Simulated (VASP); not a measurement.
# Density of states of AgCl

AgCl, cubic, space group Fm3̄m (No. 225), with a = 5.350 Å. An LDA calculation by VASP (11 × 11 × 11 k-points). The cell was relaxed with LDA. Zero is the top of the valence band.

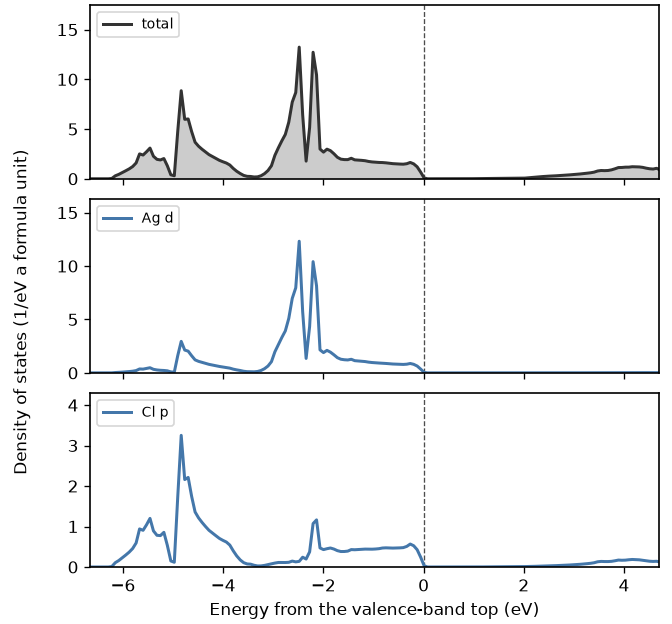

A gap of 0.69 eV parts the filled from the empty states on this mesh. A run along a band path gives 0.65 eV. The filled states reach without a break from zero down to about −6.2 eV and hold 16 electrons a formula unit; taken together they are mostly Ag d (about 60 %), then Cl p (20 %). The run's other 2 electrons a formula unit lie deeper. LDA as a rule gives too small a gap, so the measured one is probably larger. Just above the gap the states are so sparse that the curve seems empty up to about 2.1 eV. Shares are parts of the total, and like the curves by orbital they count only what lies inside spheres round the atoms.

Run time: 35 s on 2 MPI ranks of AMD EPYC 7R43 (Zen 3), shared host (VASP, SCF and DOS, LDA, AgCl, 2 atoms, k-mesh 11×11×11, cutoff 400 eV).
